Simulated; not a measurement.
# Which axis? Three views of GdCo₂Si₂

GdCo₂Si₂, tetragonal, space group I4/mmm (No. 139), with a = 3.844 Å and c = 9.725 Å. Cell and atoms were relaxed with PBEsol.

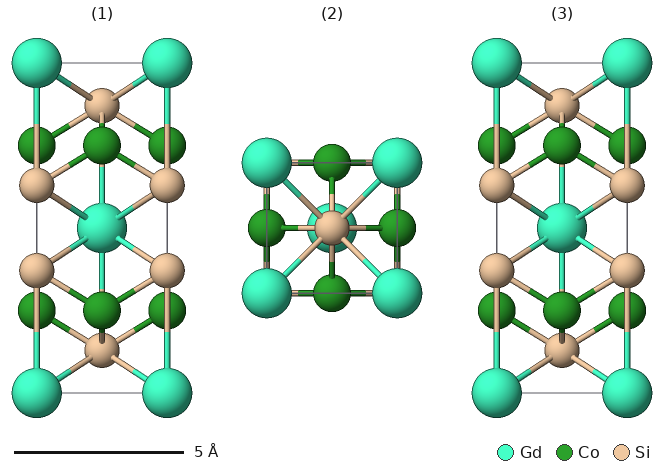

## Questions

1. Which panel looks down c?

## Answers

1. Panel (2). Down c the outline of a tetragonal cell is a square, 3.84 Å on a side. The other two show rectangles of 3.84 by 9.72 Å.

Atoms that lie behind one another merge in such a view: the 27 balls drawn show at 17 places down a, 17 places down b and 9 places down c.

Measured cost: 1.7 min on 8 threads of Arm Neoverse V2, shared host (cell relaxation, PBEsol, spin-polarised, GdCo2Si2, 5 atoms, k-mesh 16×16×16, cutoff 420 eV).
